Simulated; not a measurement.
## Carriers in TiO2

Aim: where do the bands of TiO2 have their extrema, how heavy are electrons and holes, and what Seebeck coefficient follows?

Program: an electronic-structure code. Level of theory: DFT PBEsol, scalar-relativistic, plane waves, PAW; PAW set soft_1. Results are calculated unless marked as measured.

## Step 1: Starting point

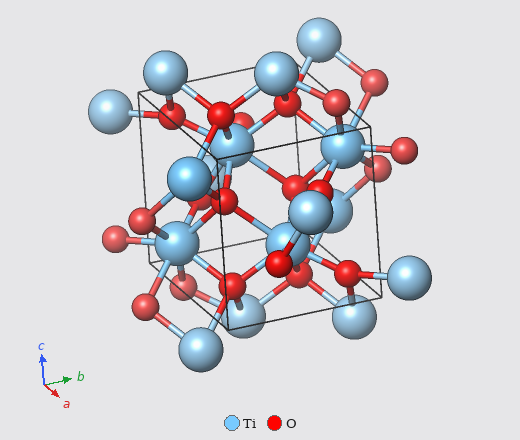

Start, viewed slightly off an axis; titanium blue, oxygen red. Some periodic images of atoms are drawn too.

## Step 2: A first look on a coarse mesh

A coarse mesh with broad smearing shows cheaply whether there is a gap and how far the cell is from rest. The later settings follow from it.

Contents of input.yaml:

```yaml
crystal:
  lattice:
    - [4.8126997814, 0.0, 0.0]
    - [0.0, 4.87188446, 0.0]
    - [-0.8628854487, 0.0, 4.9665942755]
  atoms:
    - { symbol: Ti, position: [0.27743526, 0.44719164, 0.71314827] }
    - { symbol: Ti, position: [0.72256474, 0.94719164, 0.78685173] }
    - { symbol: Ti, position: [0.72256474, 0.55280836, 0.28685173] }
    - { symbol: Ti, position: [0.27743526, 0.05280836, 0.21314827] }
    - { symbol: O, position: [0.44536099, 0.74236826, 0.96677186] }
    - { symbol: O, position: [0.55463901, 0.24236826, 0.53322814] }
    - { symbol: O, position: [0.55463901, 0.25763174, 0.03322814] }
    - { symbol: O, position: [0.44536099, 0.75763174, 0.46677186] }
    - { symbol: O, position: [0.06383822, 0.32303448, 0.35155674] }
    - { symbol: O, position: [0.93616178, 0.82303448, 0.14844326] }
    - { symbol: O, position: [0.93616178, 0.67696552, 0.64844326] }
    - { symbol: O, position: [0.06383822, 0.17696552, 0.85155674] }
kpoints:
  mp_grid: { grid: [4, 4, 4] }
hamiltonian:
  xc: pbesol
  pseudopotentials: { kind: paw, paw: { folder: soft_1 }, xc_functional: pbe }
scf:
  occupations: { method: gaussian, width: 0.1 }
output:
  forces: true
  stress: true
  eigenvalues: true
basis:
  ecutwfc: 600.0
```

Run with:

```
dft run input.yaml --threads 4 --pin off --max-ram 10240MiB --backend cpu --events-out ev --progress --plain --runs-dir out
```

Numbers of over 12 decimals in the logs are rounded to 6 here.

The log of the run:

```text
Engine: dft, x86_64-unknown-linux-gnu
Pseudopotentials: kind: paw
Pseudopotential: Ti, paw, valence charge 12, recommended cutoff 420 eV (normal), soft_1/Ti.paw
Pseudopotential: O, paw, valence charge 6, recommended cutoff 420 eV (normal), soft_1/O.paw
Functional definition: PBEsol
  exchange = pbesol_x
  correlation = pbesol_c
Crystal: 12 atoms, lattice volume = 116.451 Å³
Basis set: ecut = 600 eV, 3877 PW (Γ), exchange–correlation on 80×80×90 points (8 copies of the dense FFT grid, shifted against one another)
Bands: 60, of which v1, the nominal top of the filled ones, is band 48 counted from 1 (47 counted from 0)
Symmetry: 4 space group operations
Space group: P21/c (ITA 14), of the structure as read, at distance tolerance 4.9e-5 Å
k-points: 30 of 64
Non-local potential: Ti, projectors of the file, l = 0: 3, l = 1: 2, l = 2: 3, l = 3: 1
Non-local potential: O, projectors of the file, l = 0: 2, l = 1: 2, l = 2: 1
PAW form: soft (Blöchl's): semilocal exchange-correlation on the pseudo side does not see the compensation charge
PAW frozen core: Ti, regenerated for the run's functional, and the local potential with it (the file was generated under x = pbe(κ = 0.804, μ = 0.219515), c = pbe(β = 0.066725))
PAW frozen core: O, regenerated for the run's functional, and the local potential with it (the file was generated under x = pbe(κ = 0.804, μ = 0.219515), c = pbe(β = 0.066725))
PAW one-centre angular grid: Ti, 590 points (default); XC on 64 Gauss nodes
PAW one-centre angular grid: O, 110 points (default); XC on 64 Gauss nodes
Initial density: superposition of atomic densities (chi_scale 0.1, normalization cell, long waves kept (reshape's long-wave potential 0.02 eV rms))
Initial wavefunctions: pseudopotential atomic-orbital guess
Functional: x = pbesol(κ = 0.804, μ = 0.123457), c = pbesol(β = 0.046)
SCF iter   1: F=—  HF=-14399.339099 eV  |F-HF|=—  |Δ(HF+E_count)|=         —  Δρ=5.21e-2  dr2=2.85e0  ethr=3.10e-3  ⟨swp⟩=5.0  Hψ=6039  notcnv=0
preconditioner: auto → Resta (q_TF=auto, 2.642 Å⁻¹)  ε∞=8.7  [insulator: Δε(μ)=2.231 eV  Ē_g=9.938 eV  σ=0.100 eV  W_gap=1.00  n_scr=30 (ndim 8)  ℏωp=27.5 eV  f_vac=0.000  D(μ)=0.00/eV (n_scr^D=0)  ε∞_Penn≈8.7]
SCF iter   2: F=—  HF=-14399.289121 eV  |F-HF|=—  |Δ(HF+E_count)|=   5.00e-2  Δρ=3.15e-2  dr2=1.06e0  ethr=2.97e-3  ⟨swp⟩=2.0  Hψ=2255  notcnv=0  defer=175
SCF iter   3: F=—  HF=-14399.206657 eV  |F-HF|=—  |Δ(HF+E_count)|=   8.25e-2  Δρ=5.45e-3  dr2=4.96e-2  ethr=1.10e-3  ⟨swp⟩=2.2  Hψ=2620  notcnv=0  defer=175
SCF iter   4: F=—  HF=-14399.211854 eV  |F-HF|=—  |Δ(HF+E_count)|=   5.20e-3  Δρ=1.87e-3  dr2=5.25e-3  ethr=5.17e-5  ⟨swp⟩=2.5  Hψ=2408  notcnv=0  defer=85
automatic band count: iteration 4 solves 57 bands in place of 60: the levels show a gap, and the empty bands left out lie too high to hold charge; the band table lists the bands solved (type scf.n_extra_bands for more)
SCF iter   5: F=—  HF=-14399.213857 eV  |F-HF|=—  |Δ(HF+E_count)|=   2.00e-3  Δρ=5.34e-4  dr2=2.84e-4  ethr=5.47e-6  ⟨swp⟩=2.0  Hψ=2395  notcnv=0  defer=85
SCF iter   6: F=—  HF=-14399.213964 eV  |F-HF|=—  |Δ(HF+E_count)|=   1.07e-4  Δρ=1.60e-4  dr2=3.50e-5  ethr=2.96e-7  ⟨swp⟩=2.0  Hψ=2580  notcnv=0  defer=85
SCF iter   7: F=—  HF=-14399.213894 eV  |F-HF|=—  |Δ(HF+E_count)|=   7.03e-5  Δρ=4.56e-5  dr2=2.89e-6  ethr=3.65e-8  ⟨swp⟩=2.0  Hψ=2420  notcnv=0  defer=85
SCF iter   8: F=—  HF=-14399.213895 eV  |F-HF|=—  |Δ(HF+E_count)|=   8.74e-7  Δρ=9.13e-6  dr2=1.16e-7  ethr=3.01e-9  ⟨swp⟩=2.0  Hψ=2326  notcnv=0  defer=85
SCF iter   9: F=-14399.213895 eV  HF=-14399.213895 eV  |F-HF|=1.50e-9  |Δ(HF+E_count)|=   6.42e-8  Δρ=2.80e-6  dr2=9.04e-9  ethr=1.04e-10  ⟨swp⟩=10.2  Hψ=6713  notcnv=0
SCF 1 converged in 9 iterations: F = -14399.213895 eV  dr2 = 9.04e-9
  greatest PAW one-centre occupation: 0.998 electrons in one spin orbital (limit 2), on the Ti atom at site 3 (counted from 0), in its partial waves of l = 0
SCF converged after 9 iterations
Free energy (F): -14399.213895 eV
Harris-Foulkes:  -14399.213895 eV  (|F-HF|=1.50e-9)
Internal energy: -14399.213895 eV  (E = F + TS)
E sigma→0 (E₀):  -14399.213895 eV
Fermi energy:    11.183014 eV
--- Per-component energies (eV) ---
  E_band       = -677.079402
  E_kinetic    = 2460.845701
  E_local      = -5911.596016  (includes V_loc(G=0)·N_el)
  E_nonlocal   = 655.038575
  E_hartree    = 2226.669854
  E_xc         = -1030.595091
  E_vxc        = -1311.243389  (∫ρ·V_xc dr)
  E_paw        = -5313.892887  (= ΣΔE_a)
  E_vpaw       = -1023.463442  (= ΣTr[D̂ρ^β])
  E_aug_tail   = 0.001460  (compensation charges beyond the density's cutoff)
  E_ewald      = -7486.525333
  E_core_change = 0.839841  (= ΣΔE_core)
  E_smearing   = -0.000000  (= −TS)
  E_closure    = -0.000000  (closes the sum)
  Σ components = -14399.213895   (vs F -14399.213895, Δ=0.00e0)
--- Forces (eV/Å), atoms counted from 1 ---
  atom   1  Ti    -0.00903460    -0.13373575     0.06426678
  atom   2  Ti     0.00903460    -0.13373575    -0.06426678
  atom   3  Ti     0.00903460     0.13373575    -0.06426678
  atom   4  Ti    -0.00903460     0.13373575     0.06426678
  atom   5  O      0.04261231    -0.02808554    -0.01734921
  atom   6  O     -0.04261231    -0.02808554     0.01734921
  atom   7  O     -0.04261231     0.02808554     0.01734921
  atom   8  O      0.04261231     0.02808554    -0.01734921
  atom   9  O      0.02389348    -0.01344727    -0.03315807
  atom  10  O     -0.02389348    -0.01344727     0.03315807
  atom  11  O     -0.02389348     0.01344727     0.03315807
  atom  12  O      0.02389348     0.01344727    -0.03315807
  max |Σ_I F_I| component: 8.67e-18 eV/Å
--- Stress (GPa, compression-positive) ---
       -3.943153       0.000000      -0.409769
        0.000000      -3.736109       0.000000
       -0.409769       0.000000      -3.754538
  P = ⅓ Tr σ = -3.8113 GPa (-38.113 kbar)
--- Band table (eV; the first three rows and the last of 30) ---
  k-point 0: bands = [... 44 lower, 9.3893, 9.4985, 10.0431, 10.0530, 12.4711, 12.5689, 12.9482, 13.0557, ... 5 higher]
  k-point 1: bands = [... 44 lower, 9.0494, 9.4382, 9.7060, 9.8939, 12.4976, 12.7125, 12.8831, 12.9832, ... 5 higher]
  k-point 2: bands = [... 44 lower, 8.9678, 8.9678, 9.6400, 9.6400, 12.6809, 12.6809, 12.8906, 12.8906, ... 5 higher]
  k-point 29: bands = [... 44 lower, 8.8626, 8.8626, 9.1255, 9.1255, 12.5797, 12.5797, 12.9300, 12.9300, ... 5 higher]
```

Elapsed: 3.1 s, on 4 threads of Intel Xeon 6975P-C (Granite Rapids), shared host; peak memory 0.77 GiB; 11 s of CPU time.

Reading the cycles: dr2 is the Hartree energy of the density residual (eV), the measure of convergence; HF is the Harris–Foulkes estimate of the energy, which meets the free energy F at convergence.

A gap read on the k-mesh alone can miss the band edges.

Numbers from this step:

```yaml
free_energy: -14399.2139 eV
pressure: -3.811 GPa
energy_per_atom: -1199.9345 eV
volume_per_atom: 9.704 Å³/atom
vbm_k: 0, 0, 0
cbm_k: -0.5, 0, 0
gap_on_the_ground_state_mesh: 2.260 eV
direct_gap_on_the_ground_state_mesh: 2.332 eV
```

Force by atom:

| atom | x (eV/Å) | y (eV/Å) | z (eV/Å) | size |
| --- | --- | --- | --- | --- |
| Ti1 | -0.009 | -0.134 | 0.064 | 0.149 |
| Ti2 | 0.009 | -0.134 | -0.064 | 0.149 |
| Ti3 | 0.009 | 0.134 | -0.064 | 0.149 |
| Ti4 | -0.009 | 0.134 | 0.064 | 0.149 |
| O5 | 0.043 | -0.028 | -0.017 | 0.054 |
| O6 | -0.043 | -0.028 | 0.017 | 0.054 |
| O7 | -0.043 | 0.028 | 0.017 | 0.054 |
| O8 | 0.043 | 0.028 | -0.017 | 0.054 |
| O9 | 0.024 | -0.013 | -0.033 | 0.043 |
| O10 | -0.024 | -0.013 | 0.033 | 0.043 |
| O11 | -0.024 | 0.013 | 0.033 | 0.043 |
| O12 | 0.024 | 0.013 | -0.033 | 0.043 |

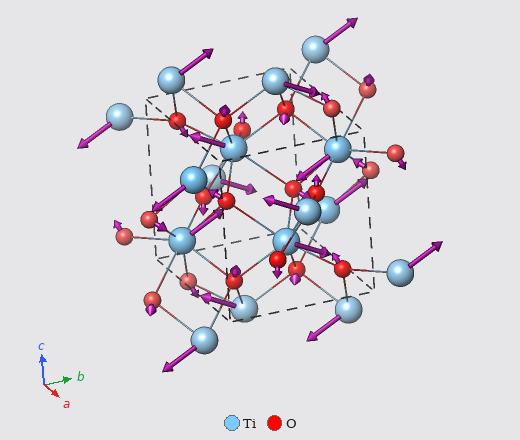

Force as arrows, the longest 0.149 eV/Å. Some periodic images of atoms are drawn too.

The cell starts stretched (-3.8 GPa), and the mesh shows a gap of 2.26 eV.

## Step 3: Relaxing the structure

Band edges move by tens of meV for each per cent of volume, so cell and ions are relaxed before anything is read from the bands.

Changes to input.yaml since step 2:

```diff
@@ -19,3 +19,3 @@
 kpoints:
-  mp_grid: { grid: [4, 4, 4] }
+  mp_grid: { grid: [6, 6, 6] }
 hamiltonian:
@@ -24,3 +24,3 @@
 scf:
-  occupations: { method: gaussian, width: 0.1 }
+  occupations: { method: gaussian, width: 0.02 }
 output:
@@ -31 +31,6 @@
   ecutwfc: 600.0
+relax:
+  adjacent_minimum: "off"
+  f_tol: 0.005
+  max_steps: 80
+  cell: { stress_tol: 0.05 }
```

The log of the run:

```text
[...]
Crystal: 12 atoms, lattice volume = 116.451 Å³
Basis set: ecut = 600 eV, 3877 PW (Γ), exchange–correlation on 80×80×90 points (8 copies of the dense FFT grid, shifted against one another)
Bands: 60, of which v1, the nominal top of the filled ones, is band 48 counted from 1 (47 counted from 0)
Symmetry: 4 space group operations
[...]
k-points: 80 of 216
[...]
SCF iter   1: F=—  HF=-14399.340249 eV  |F-HF|=—  |Δ(HF+E_count)|=         —  Δρ=5.21e-2  dr2=2.84e0  ethr=3.10e-3  ⟨swp⟩=5.3  Hψ=15590  notcnv=0  defer=3
[...]
SCF iter   9: F=-14399.214147 eV  HF=-14399.214147 eV  |F-HF|=3.55e-9  |Δ(HF+E_count)|=   6.92e-8  Δρ=3.86e-6  dr2=1.66e-8  ethr=1.04e-10  ⟨swp⟩=10.7  Hψ=19585  notcnv=0
SCF 1 converged in 9 iterations: F = -14399.214147 eV  dr2 = 1.66e-8
[...]
relax step   1: F+E_penalty+E_count = -14399.21414681 eV  Δ(F+E_penalty+E_count) = +0.000e0 eV  max|allowed force component| = 1.336e-1 eV/Å  Δτ_max = 0.0000 Å  P = -3.812 GPa  Ω = 116.451 Å³  (9 SCF iters, dr2 threshold 1.00e-7 eV, accepted)
Crystal: 12 atoms, lattice volume = 115.125 Å³
Basis set: ecut = 600 eV, 3841 PW (Γ), exchange–correlation on 80×80×90 points (8 copies of the dense FFT grid, shifted against one another)
[...]
iter 1 solved again at ethr=3.74e-6 eV; its pass at ethr=3.10e-3 eV (dr2=3.59e-3 eV) is discarded
[...]
SCF iter   6: F=-14399.236620 eV  HF=-14399.236620 eV  |F-HF|=5.70e-7  |Δ(HF+E_count)|=   4.65e-7  Δρ=3.11e-5  dr2=1.17e-6  ethr=1.25e-9  ⟨swp⟩=4.5  Hψ=19795  notcnv=0
SCF 2 converged in 6 iterations: F = -14399.236620 eV  dr2 = 1.17e-6
[...]
relax step   2: F+E_penalty+E_count = -14399.23662010 eV  Δ(F+E_penalty+E_count) = -2.247e-2 eV  max|allowed force component| = 7.456e-2 eV/Å  Δτ_max = 0.0067 Å  P = -1.183 GPa  Ω = 115.125 Å³  energy of the carried Pulay correction = +1.791e-4 eV  (6 SCF iters, dr2 threshold 1.20e-6 eV, accepted)
Crystal: 12 atoms, lattice volume = 114.523 Å³
Basis set: ecut = 600 eV, 3809 PW (Γ), exchange–correlation on 80×80×90 points (8 copies of the dense FFT grid, shifted against one another)
[...]
SCF iter   6: F=-14399.240473 eV  HF=-14399.240473 eV  |F-HF|=1.04e-7  |Δ(HF+E_count)|=   1.03e-7  Δρ=1.69e-5  dr2=3.59e-7  ethr=1.25e-9  ⟨swp⟩=5.0  Hψ=19322  notcnv=0
SCF 3 converged in 6 iterations: F = -14399.240473 eV  dr2 = 3.59e-7
relax step   3: F+E_penalty+E_count = -14399.24047321 eV  Δ(F+E_penalty+E_count) = -3.853e-3 eV  max|allowed force component| = 4.089e-2 eV/Å  Δτ_max = 0.0063 Å  P = +0.185 GPa  Ω = 114.523 Å³  energy of the carried Pulay correction = +2.610e-4 eV  (6 SCF iters, dr2 threshold 1.20e-6 eV, accepted)
[...]
relax step   4: F+E_penalty+E_count = -14399.24158460 eV  Δ(F+E_penalty+E_count) = -1.111e-3 eV  max|allowed force component| = 1.004e-1 eV/Å  Δτ_max = 0.0294 Å  P = -0.164 GPa  Ω = 114.426 Å³  energy of the carried Pulay correction = +2.742e-4 eV  (7 SCF iters, dr2 threshold 2.86e-7 eV, accepted)
[...]
relax step   5: F+E_penalty+E_count = -14399.24240625 eV  Δ(F+E_penalty+E_count) = -8.217e-4 eV  max|allowed force component| = 1.659e-2 eV/Å  Δτ_max = 0.0065 Å  P = +0.022 GPa  Ω = 114.457 Å³  energy of the carried Pulay correction = +2.700e-4 eV  (5 SCF iters, dr2 threshold 6.30e-7 eV, accepted)
[...]
relax step   6: F+E_penalty+E_count = -14399.24247167 eV  Δ(F+E_penalty+E_count) = -6.542e-5 eV  max|allowed force component| = 4.469e-3 eV/Å  Δτ_max = 0.0013 Å  P = -0.007 GPa  Ω = 114.478 Å³  energy of the carried Pulay correction = +2.672e-4 eV  (6 SCF iters, dr2 threshold 3.11e-8 eV, accepted)
Basis set: ecut = 600 eV, 3815 PW (Γ), exchange–correlation on 80×80×80 points (8 copies of the dense FFT grid, shifted against one another)
[...]
SCF iter   4: F=-14399.242211 eV  HF=-14399.242211 eV  |F-HF|=1.46e-11  |Δ(HF+E_count)|=  2.53e-10  Δρ=3.63e-7  dr2=8.54e-11  ethr=1.00e-12  ⟨swp⟩=3.2  Hψ=18136  notcnv=0
SCF 7 converged in 4 iterations: F = -14399.242211 eV  dr2 = 8.54e-11
relax step   7: F+E_penalty+E_count = -14399.24221082 eV  Δ(F+E_penalty+E_count) = +2.609e-4 eV  max|allowed force component| = 4.475e-3 eV/Å  Δτ_max = 0.0000 Å  P = -0.009 GPa  Ω = 114.478 Å³  stress off target by 2.37e-2 GPa  SCF on the basis re-selected at this cell (its energy is not comparable with the rows above)  (4 SCF iters)
basis re-selected at this cell: Δ(F+E_penalty+E_count) = +2.609e-4 eV, ΔP = -0.001 GPa vs the last step (what re-selecting the basis moved, of the pressure what is left beyond the Pulay correction that the steps carried, after the strain that the cell walked since its last selection, with what the two solves' SCF thresholds leave and, on support functions, any second-order correction that the steps lacked; it is no measure of the basis error at this ecutwfc). The dense FFT grid was sized anew with the basis: this SCF ran on 40×40×40 points, the steps before it on 40×40×45, so part of this shift can come from that change (see relax.cell in the input reference). [rest of the remark cut]
SCF converged after 4 iterations
Free energy (F): -14399.242211 eV
[...]
Internal energy: -14399.242211 eV  (E = F + TS)
E sigma→0 (E₀):  -14399.242211 eV
Fermi energy:    11.463646 eV
[...]
--- Forces (eV/Å), atoms counted from 1 ---
  atom   1  Ti     0.00048275     0.00165575    -0.00447501
  atom   2  Ti    -0.00048275     0.00165575     0.00447501
  atom   3  Ti    -0.00048275    -0.00165575     0.00447501
  atom   4  Ti     0.00048275    -0.00165575    -0.00447501
  atom   5  O      0.00024151    -0.00061277    -0.00051786
  atom   6  O     -0.00024151    -0.00061277     0.00051786
  atom   7  O     -0.00024151     0.00061277     0.00051786
  atom   8  O      0.00024151     0.00061277    -0.00051786
  atom   9  O      0.00057165     0.00223559     0.00230467
  atom  10  O     -0.00057165     0.00223559    -0.00230467
  atom  11  O     -0.00057165    -0.00223559    -0.00230467
  atom  12  O      0.00057165    -0.00223559     0.00230467
  max |Σ_I F_I| component: 8.67e-19 eV/Å
--- Stress (GPa, compression-positive) ---
       -0.009389       0.000000      -0.009974
        0.000000       0.000575       0.000000
       -0.009974       0.000000      -0.016767
  P = ⅓ Tr σ = -0.0085 GPa (-0.085 kbar)
--- Band table (eV; the first three rows and the last of 80) ---
  k-point 0: bands = [... 44 lower, 9.6526, 9.6916, 10.3194, 10.3379, 12.7962, 12.8563, 13.2965, 13.3941, ... 8 higher]
  k-point 1: bands = [... 44 lower, 9.4708, 9.6691, 10.1883, 10.2494, 12.7949, 12.9348, 13.2457, 13.3671, ... 8 higher]
  k-point 2: bands = [... 44 lower, 9.2081, 9.7430, 9.7488, 10.0881, 12.8528, 13.0933, 13.1668, 13.2559, ... 8 higher]
  k-point 79: bands = [... 44 lower, 9.1000, 9.1000, 9.3921, 9.3921, 12.9005, 12.9005, 13.2801, 13.2801, ... 8 higher]
--- Relaxed structure (6 steps of the walk, 6 accepted, 1 SCFs on fresh bases) ---
  F+E_penalty+E_count = -14399.24221082 eV   max|allowed force component| = 4.475e-3 eV/Å   (the final SCF, on the basis selected at the relaxed cell)
  cell:  # Å, volume = 114.4775 Å³
    - [4.780588, 8.932959187997977e-19, -0.00804609]
    - [9.042813187312844e-19, 4.861318, 5.6042303301794034e-18]
    - [-0.865431, 5.553014917966267e-18, 4.927349]
  atoms:
    - { symbol: Ti, position: [0.278633, 0.444967, 0.713693] }
    - { symbol: Ti, position: [0.721367, 0.944967, 0.786307] }
    - { symbol: Ti, position: [0.721367, 0.555033, 0.286307] }
    - { symbol: Ti, position: [0.278633, 0.055033, 0.213693] }
    - { symbol: O, position: [0.443782, 0.741427, 0.969390] }
    - { symbol: O, position: [0.556218, 0.241427, 0.530610] }
    - { symbol: O, position: [0.556218, 0.258573, 0.030610] }
    - { symbol: O, position: [0.443782, 0.758573, 0.469390] }
    - { symbol: O, position: [0.065134, 0.327768, 0.346705] }
    - { symbol: O, position: [0.934866, 0.827768, 0.153295] }
    - { symbol: O, position: [0.934866, 0.672232, 0.653295] }
    - { symbol: O, position: [0.065134, 0.172232, 0.846705] }
```

Elapsed: 52 s, on 4 threads; peak memory 1.1 GiB; 3.3 min of CPU time.

Relaxation path:

| step | energy less that of the first step (eV) | largest force component (eV/Å) | pressure (GPa) | volume (Å³) |
| --- | --- | --- | --- | --- |
| 1 | 0.0000 | 0.1336 | -3.81 | 116.45 |
| 2 | -0.0225 | 0.0746 | -1.18 | 115.12 |
| 3 | -0.0263 | 0.0409 | 0.19 | 114.52 |
| 4 | -0.0274 | 0.1004 | -0.16 | 114.43 |
| 5 | -0.0283 | 0.0166 | 0.02 | 114.46 |
| 6 | -0.0283 | 0.0045 | -0.01 | 114.48 |
| 7* | -0.0281 | 0.0045 | -0.01 | 114.48 |

Relaxation steps marked * repeat the geometry before them on a plane-wave basis chosen anew for their cell, so energy and pressure can jump there.

Forces are held to the 4 operations that the run works with; a distortion that breaks them can't arise in this run.

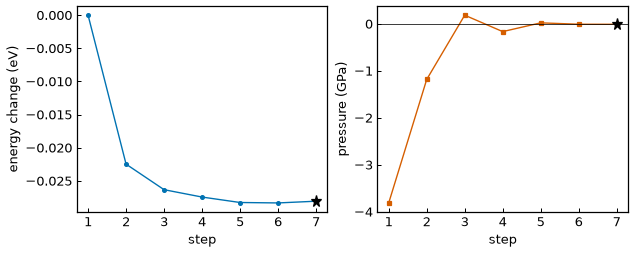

Energy and pressure along the relaxation. Stars mark steps on a basis chosen anew.

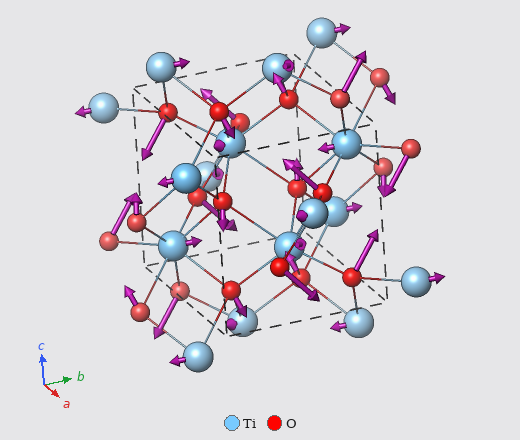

Displacements in the relaxation, exaggerated, measured against the changing cell; the longest in the cell stands for 0.03 Å. Some periodic images of atoms are drawn too.

| cell as run | before | after | change |
| --- | --- | --- | --- |
| a (Å) | 4.813 | 4.781 | -0.7 % |
| b (Å) | 4.872 | 4.861 | -0.2 % |
| c (Å) | 5.041 | 5.003 | -0.8 % |
| β (°) | 99.86 | 100.06 | +0.2 % |
| volume (Å³/atom) | 9.70 | 9.54 | -1.7 % |

The atoms that moved most (Å, as changes of fractional coordinates times the final cell):

| atom | dx | dy | dz | length |
| --- | --- | --- | --- | --- |
| O12 | 0.010 | -0.023 | -0.024 | 0.035 |
| O11 | -0.010 | -0.023 | 0.024 | 0.035 |
| O9 | 0.010 | 0.023 | -0.024 | 0.035 |
| O10 | -0.010 | 0.023 | 0.024 | 0.035 |
| O8 | -0.010 | 0.005 | 0.013 | 0.017 |
| O6 | 0.010 | -0.005 | -0.013 | 0.017 |
| O7 | 0.010 | 0.005 | -0.013 | 0.017 |
| O5 | -0.010 | -0.005 | 0.013 | 0.017 |

This step gave:

```yaml
free_energy: -14399.2422 eV
pressure: -0.008527 GPa
energy_per_atom: -1199.9369 eV
volume_per_atom: 9.540 Å³/atom
gap_on_the_ground_state_mesh: 2.251 eV
direct_gap_on_the_ground_state_mesh: 2.335 eV
```

The relaxation ends with a largest force component of 0.0045 eV/Å and a pressure of -0.01 GPa.

(Continued in part 2 of 3.)

[Launcher and loader lines and one remark on files are left out of these logs.]

[Logs are printed without paths, hosts, clocks, repeated set-up lines and the standing remarks that a program may print on its own settings, such as how far it seeks lower states.]

[Hosts, paths, dates, database ids (printed as entryN), source tags and the programs' standing remarks are cut or masked in the printed files.]
